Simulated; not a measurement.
# H_i in Al₂ZnS₄ by LDA and PBEsol

An H interstitial, placed at a bond centre next to S (H_i) in Al₂ZnS₄ (Fd3̄m), in a supercell of 56 atoms, run with LDA and with PBEsol, both on PBEsol geometries, the first with 1 × 1 × 1 k-points, the second with 2 × 2 × 2 k-points. Chemical potentials are those of the pure elements in each functional. Each panel has its own valence edge at zero. The table lists the levels that lie inside the gap in both.

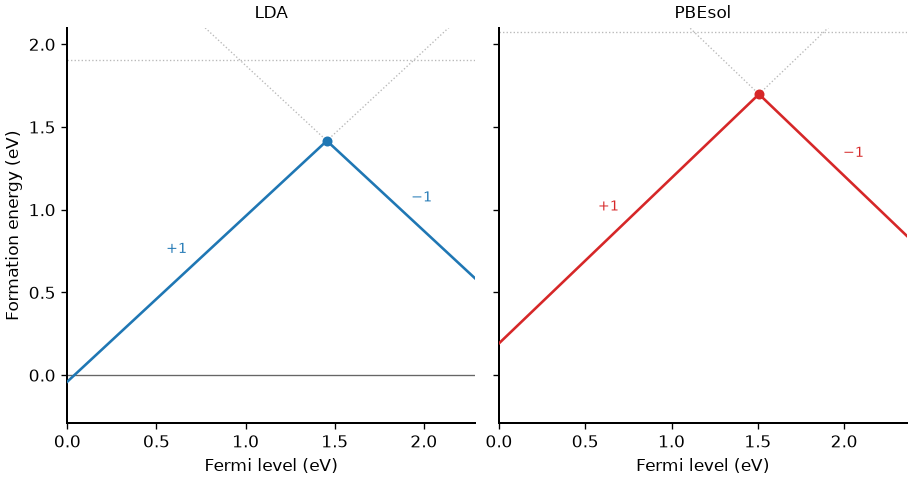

```
level above the valence edge (eV)   LDA  PBEsol
                         ε(+1/−1)  1.46    1.51
                              gap  2.29    2.36
```

The gap opens from 2.29 eV in LDA to 2.36 eV in PBEsol. Through the gap the lowest state goes +1 → −1 in both. ε(+1/−1) moves up by 0.05 eV, counted from each one's valence edge. The k-points differ too, so differences of a tenth of an eV needn't come from the functional. Charge states from +1 to −1 were run. Only this site was run; in some charge states another one may be lower. Dotted lines continue the other charge states. The host's structure is taken as given; whether Al₂ZnS₄ has it at room conditions isn't tested.

Values given without a source come from calculations.

Wall times in the study that this comes from, which may hold more runs than are used here, all on 4 threads of Arm Neoverse V1, shared host:

| run | level | formula | atoms | charge | k-mesh | cutoff | runs | wall time |
| --- | --- | --- | --- | --- | --- | --- | --- | --- |
| relaxation of atoms | PBEsol | Al16Zn8HS32 | 57 | -1 to +1 | 1×1×1 | 420 eV | 2 | 1.8 to 2.9 min each |
| relaxation of atoms | PBEsol, spin-polarised | Al16Zn8HS32 | 57 | 0 | 1×1×1 | 420 eV | 1 | 6.5 min |
| relaxation of atoms | PBEsol | Al2ZnS4 | 56 | 0 | 1×1×1 | 420 eV | 1 | 18 s |
| SCF and bands | PBEsol | Al2ZnS4 | 14 | 0 | 5×5×5 | 420 eV | 2 | 31 to 33 s each |
| SCF, from a saved state | PBEsol | Al16Zn8HS32 | 57 | -1 to +1 | 2×2×2 | 420 eV | 2 | 80 to 84 s each |
| SCF, from a saved state | PBEsol, spin-polarised | Al16Zn8HS32 | 57 | 0 | 2×2×2 | 420 eV | 2 | 2.8 to 3 min each |
| SCF and fields at the nuclei, from a saved state | PBEsol, spin-polarised | Al16Zn8HS32 | 57 | 0 | 2×2×2 | 420 eV | 1 | 2.7 min |
| SCF | PBEsol | Al2ZnS4 | 56 | 0 | 2×2×2 | 420 eV | 1 | 33 s |
| place-levels (post-processing) | PBEsol | Al16Zn8HS32 | 57 | 0 | – | – | 1 | 0.4 s |
| SCF | LDA | Al16Zn8HS32 | 57 | -1 to +1 | 1×1×1 | 420 eV | 2 | 23 to 24 s each |
| SCF and fields at the nuclei | LDA, spin-polarised | Al16Zn8HS32 | 57 | 0 | 1×1×1 | 420 eV | 1 | 53 s |
| SCF | LDA | Al2ZnS4 | 56 | 0 | 1×1×1 | 420 eV | 1 | 18 s |
| SCF and bands | LDA | Al2ZnS4 | 14 | 0 | 5×5×5 | 420 eV | 1 | 32 s |
| place-levels (post-processing) | LDA | Al16Zn8HS32 | 57 | 0 | – | – | 1 | 0.23 s |

Each time is that of one step. Some steps read the files of earlier runs, which need not all be listed here.
